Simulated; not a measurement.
**Run report: WS2, single-point calculation**

The run: single-point calculation of WS2 (Amm2, 3 atoms in the cell). Method and program: DFT PBEsol, scalar-relativistic, plane waves, PAW, no spin polarisation.

The structure derives from a Materials Project entry. It belongs to a series of runs on one base structure; here: all S atoms moved -0.225 Å, as atom 2 along Cartesian [0 1 0]. Figures and captions count atoms from 1; the log counts them from 0 in places.

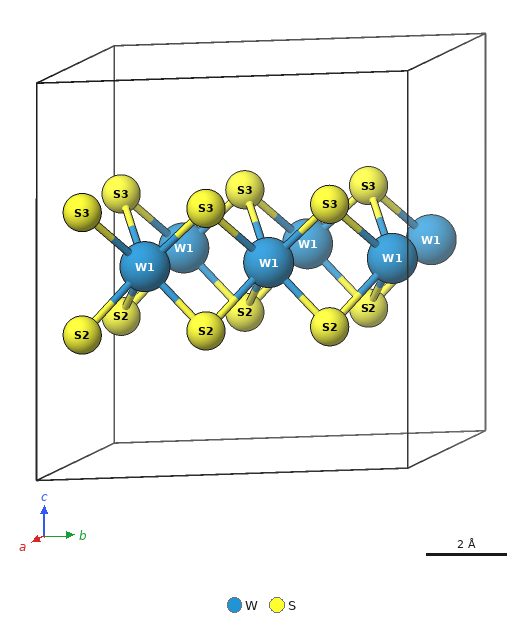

Fig. 1: The structure as given in the input (ball-and-stick view of the 2 × 3 repeat of the cell, with the vacuum cut short, seen slightly off an axis; atoms are numbered from 1 in the order of the input).

## Results in brief

```csv
quantity,value
outcome,converged
space group (tolerance 0.01 Å),Amm2 (38)
electrons treated,26
free energy,−12028.4944 eV
Fermi energy,1.115 eV
gap on the k-point mesh,1.53 eV
pressure,0.36 GPa
largest force (length of the vector),4.852 eV/Å
hardware,"1 thread of Intel Xeon (Granite Rapids), 176 GiB of memory available, shared host"
wall time,22 s
peak memory,0.5 GiB
```

## Remarks

The program warns: the exchange-correlation potential is rough where the density is thin. Spin–orbit coupling is left out, which matters for W.

## Input
```yaml
crystal:
  lattice:
    - [3.1835163552, 0.0, 0.0]
    - [-1.5917581776, 2.7570060369, 0.0]
    - [0.0, 0.0, 16.95057789]
  atoms:
    - { symbol: W, position: [0.3333333333, 0.6666666667, 0.0] }
    - { symbol: S, position: [0.6258615329, 0.2517230659, 0.90799949] }
    - { symbol: S, position: [0.6258615329, 0.2517230659, 0.09200051] }
basis:
  ecutwfc: 420
kpoints:
  mp_grid: { grid: [12, 12, 2] }
hamiltonian:
  xc: pbesol
scf:
  occupations: { method: gaussian, width: 0.05 }
output:
  forces: true
  stress: true
  eigenvalues: true
  write_density: true
  write_potential: true
  elf: true
  volumetric_format: npy
```

Command:
```bash
dft run input.yaml --threads 1 --pin off --max-ram 2560MiB --backend cpu --events-out ev --progress --plain --runs-dir out
```

## The program's output
```
Engine: dft, x86_64-unknown-linux-gnu
Pseudopotentials: kind: paw
Pseudopotential: W, paw, valence charge 14, recommended cutoff 420 eV (normal), W.paw
Pseudopotential: S, paw, valence charge 6, recommended cutoff 420 eV (normal), S.paw
Functional definition: PBEsol
  exchange = pbesol_x
  correlation = pbesol_c
Crystal: 3 atoms, lattice volume = 148.775 Å³
Basis set: ecut = 420 eV, 2937 PW (Γ), exchange–correlation on 48×48×240 points (8 copies of the dense FFT grid, shifted against one another)
Bands: 17, of which v1, the nominal top of the filled ones, is band 13 counted from 1 (12 counted from 0)
Symmetry: 4 space group operations
Space group: Amm2 (ITA 38), of the structure as read, at distance tolerance 5.3e-5 Å
k-points: 86 of 288 (time reversal used)
Non-local potential: W, projectors of the file, l = 0: 3, l = 1: 2, l = 2: 2, l = 3: 1
Non-local potential: S, projectors of the file, l = 0: 2, l = 1: 2, l = 2: 2
PAW form: soft (Blöchl's): semilocal exchange-correlation on the pseudo side does not see the compensation charge
PAW frozen core: W, regenerated for the run's functional, and the local potential with it (the file was generated under x = pbe(κ = 0.804, μ = 0.2195149727645171), c = pbe(β = 0.06672455060314922))
PAW frozen core: S, regenerated for the run's functional, and the local potential with it (the file was generated under x = pbe(κ = 0.804, μ = 0.2195149727645171), c = pbe(β = 0.06672455060314922))
PAW one-centre angular grid: W, 590 points (default); XC on 64 Gauss nodes
PAW one-centre angular grid: S, 110 points (default); XC on 64 Gauss nodes
Initial density: superposition of atomic densities (neutral atoms: chi_scale 0, normalization atom), corrected by the library's trained network
Initial wavefunctions: pseudopotential atomic-orbital guess
Functional: x = pbesol(κ = 0.804, μ = 0.12345679012345678), c = pbesol(β = 0.046)
SCF iter   1: F=—  HF=-12028.508643 eV  |F-HF|=—  |Δ(HF+E_count)|=         —  Δρ=5.86e-3  dr2=1.26e-1  ethr=1.77e-3  ⟨swp⟩=9.2  Hψ=10539  notcnv=0
preconditioner: auto → none  [insulator: Δε(μ)=1.623 eV  Ē_g=8.629 eV  σ=0.050 eV  W_gap=1.00  n_scr=10 (ndim 8)  ℏωp=12.9 eV  f_vac=0.610  D(μ)=0.00/eV (n_scr^D=0)  ε∞_Penn≈3.2]
SCF iter   2: F=—  HF=-12028.560980 eV  |F-HF|=—  |Δ(HF+E_count)|=   5.23e-2  Δρ=8.86e-3  dr2=4.34e-1  ethr=4.86e-4  ⟨swp⟩=3.3  Hψ=3599  notcnv=0  recentre
SCF iter   3: F=—  HF=-12028.491746 eV  |F-HF|=—  |Δ(HF+E_count)|=   6.92e-2  Δρ=2.17e-3  dr2=5.66e-3  ethr=4.86e-4  ⟨swp⟩=3.0  Hψ=2723  notcnv=0
SCF iter   4: F=—  HF=-12028.494387 eV  |F-HF|=—  |Δ(HF+E_count)|=   2.64e-3  Δρ=3.69e-4  dr2=1.21e-4  ethr=2.18e-5  ⟨swp⟩=2.4  Hψ=2913  notcnv=0
SCF iter   5: F=—  HF=-12028.494461 eV  |F-HF|=—  |Δ(HF+E_count)|=   7.43e-5  Δρ=1.31e-4  dr2=9.55e-6  ethr=4.64e-7  ⟨swp⟩=3.0  Hψ=3111  notcnv=0
SCF iter   6: F=—  HF=-12028.494441 eV  |F-HF|=—  |Δ(HF+E_count)|=   1.96e-5  Δρ=2.45e-5  dr2=6.39e-7  ethr=3.67e-8  ⟨swp⟩=2.9  Hψ=2790  notcnv=0
SCF iter   7: F=-12028.494442 eV  HF=-12028.494442 eV  |F-HF|=4.06e-9  |Δ(HF+E_count)|=   3.70e-7  Δρ=4.99e-6  dr2=2.41e-8  ethr=3.85e-10  ⟨swp⟩=15.0  Hψ=14250  notcnv=0
SCF 1 converged in 7 iterations: F = -12028.494442 eV  dr2 = 2.41e-8
  greatest PAW one-centre occupation: 1.000 electrons in one spin orbital (limit 2), on the W atom at site 0 (counted from 0), in its partial waves of l = 0
WARN: The output density's exchange-correlation potential varies sharply where the density is thin. Do not read a vacuum level from v_tot or v_xc, or from such a field of the output density. On a cell that repeats whose density bears no net charge and no dipole along the vacuum's axis use v_es (v_loc + v_h of the components); under efield.dipole_correction with no amplitude use v_es + v_field, which holds any external_charges[].barrier, or the levels of the report's work_function block, which leave it out; under a non-zero efield.amplitude the vacuum is tilted and has no level; on a cell that repeats and bears such a dipole with no correction it is tilted too, and efield.dipole_correction with no amplitude gives each side of its ramp a level where efield: is served; in a cell that repeats whose density bears a net charge (total_charge, or a fill off its count) it is curved and has none; of a slab under crystal.periodic whose density bears no net charge use v_es, which has a level on each side, short of where the two are joined; of another it falls or rises all the way out and has none; of a slab beside external_charges read slab_vacuum_level instead, which it has where they leave it neutral. The grid or the basis barely resolves most such structure, and the values can differ between equally converged runs; as a rule a tighter scf.convergence.dr2_threshold does not remove it. Where the density itself ripples (under the LDA too) a higher basis.ecutwfc lessens it. The files hold the spikes' plane waves up to the density's cutoff. Files: v_tot_of_output_density and the like, and their columns of v_z.tsv (output.write_potential); v_xc_of_output_density and the like, and their columns of v_comp_z.tsv (output.write_potential_components). Measured: with its Gaussian average of σ = 0.25 Å subtracted twice, the exchange-correlation potential is over 0.1 eV at 13 of the grid points where the equally averaged density (valence and model cores) is under 1e-3 e/Å³, and 0.277 eV at the most among them, at an averaged density of 9.6e-9 e/Å³. See output.write_potential in the manual, Limitations
SCF converged after 7 iterations
Free energy (F): -12028.494442 eV
Harris-Foulkes:  -12028.494442 eV  (|F-HF|=4.06e-9)
Internal energy: -12028.494442 eV  (E = F + TS)
E sigma→0 (E₀):  -12028.494442 eV
Fermi energy:    1.115474 eV
--- Per-component energies (eV) ---
  E_band       = -467.253891
  E_kinetic    = 666.604845
  E_local      = -12417.612397  (includes V_loc(G=0)·N_el)
  E_nonlocal   = 60.678576
  E_hartree    = 5887.444623
  E_xc         = -458.235224
  E_vxc        = -414.322228  (∫ρ·V_xc dr)
  E_paw        = -9604.615374  (= ΣΔE_a)
  E_vpaw       = -137.486079  (= ΣTr[D̂ρ^β])
  E_aug_tail   = -0.000052  (compensation charges beyond the density's cutoff)
  E_ewald      = 3836.894872
  E_core_change = 0.345691  (= ΣΔE_core)
  E_smearing   = -0.000000  (= −TS)
  E_closure    = -0.000000  (closes the sum)
  Σ components = -12028.494442   (vs F -12028.494442, Δ=0.00e0)
--- Forces (eV/Å), atoms counted from 1 ---
  atom   1  W      0.00000000    -4.85151579     0.00000000
  atom   2  S      0.00000000     2.42577386    -0.56429825
  atom   3  S      0.00000000     2.42577386     0.56429825
  max |Σ_I F_I| component: 3.19e-5 eV/Å
--- Stress (GPa, compression-positive) ---
       -2.129111       0.000000       0.000000
        0.000000       1.315926       0.000000
        0.000000       0.000000       1.895338
  P = ⅓ Tr σ = 0.3607 GPa (3.607 kbar)
--- Band table (eV; the first three rows and the last of 86) ---
  k-point 0: bands = ["-73.6283", "-37.9721", "-37.7853", "-37.7367", "-14.5296", "-12.8412", "-6.1300", "-2.8420", "-2.5175", "-2.3727", "-1.6148", "-0.3052", "0.1380", "1.8813", "2.5221", "3.7638", "4.2122"]
  k-point 1: bands = ["-73.6283", "-37.9721", "-37.7853", "-37.7367", "-14.5296", "-12.8412", "-6.1300", "-2.8420", "-2.5175", "-2.3727", "-1.6148", "-0.3052", "0.1380", "1.8813", "2.5221", "3.7638", "4.2120"]
  k-point 2: bands = ["-73.6271", "-37.9677", "-37.8092", "-37.7422", "-14.4068", "-12.8118", "-5.9840", "-2.8861", "-2.7186", "-2.6872", "-1.3376", "-0.6781", "-0.0285", "2.3103", "2.4860", "3.6135", "3.9455"]
  k-point 85: bands = ["-73.6115", "-37.9990", "-37.9336", "-37.9120", "-12.4967", "-11.9874", "-5.5268", "-5.3375", "-3.9295", "-3.2725", "-3.0549", "-1.7477", "-0.1188", "2.7876", "3.7889", "3.9144", "4.4623"]
```

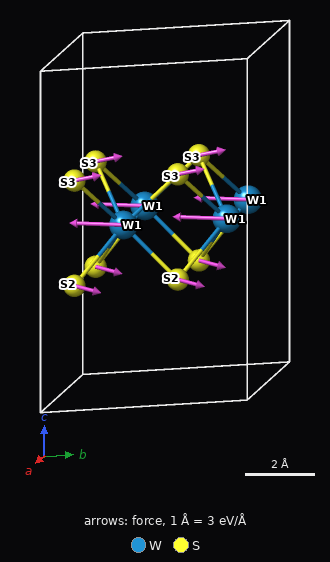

Fig. 2: Forces on the atoms as pink arrows (ball-and-stick view of the 2 × 2 repeat of the cell, with the vacuum cut short, seen slightly off an axis; atoms are numbered from 1 in the order of the input). The largest act on W1 (4.85 eV/Å); S2, S3 (2.49 eV/Å). The geometry is not a stationary point of this energy.

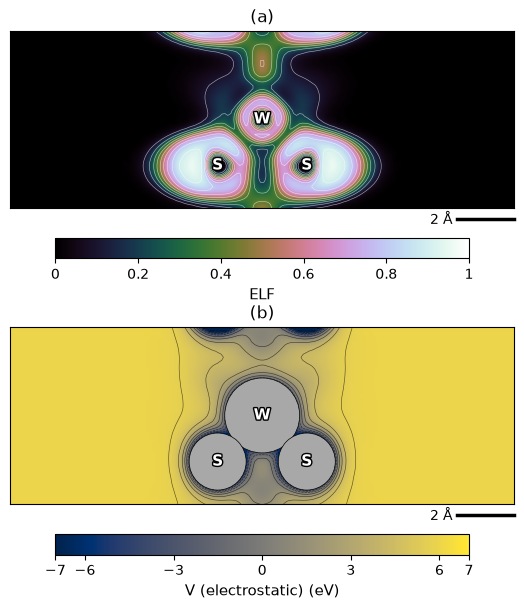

Fig. 3: (a) electron localisation function; (b) electrostatic potential (local pseudopotential plus Hartree) felt by an electron on the (010) plane of the conventional cell. Grey discs, where drawn, cover atomic cores. W–S (2.24 Å): the ELF is about 0.50 at the midpoint. The strong features right at W lie inside the PAW spheres (semicore, d or f shells) and say nothing about bonding. Outside the cores the potential energy rises away from the atoms and is highest about 2.7 Å from the nearest atoms; outside the discs it spans about 12 eV, and its zero is arbitrary. Core electrons are frozen (PAW), so the fields are smoothed inside the atomic spheres.

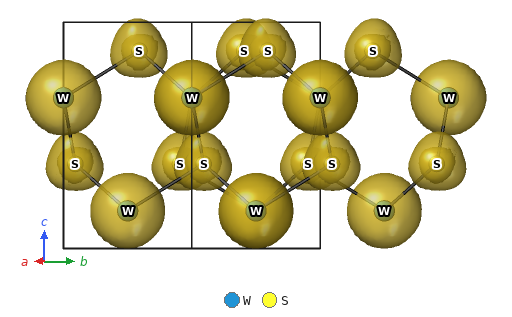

Fig. 4: Isosurface of the valence electron density at 1 e/Å³ (yellow), seen along [110]. Sticks mark near contacts. The outline is the cell set on symmetry axes. At this value the density breaks into separate islands; it holds about 45 % of the electrons treated as valence (semicore included). It is pinched off along the W–S (2.24 Å) and W–S (2.50 Å) contacts. On the grid the lowest density along these lines, outside the cores, is 0.86 e/Å³ (W–S, 2.24 Å) and 0.52 e/Å³ (W–S, 2.50 Å).
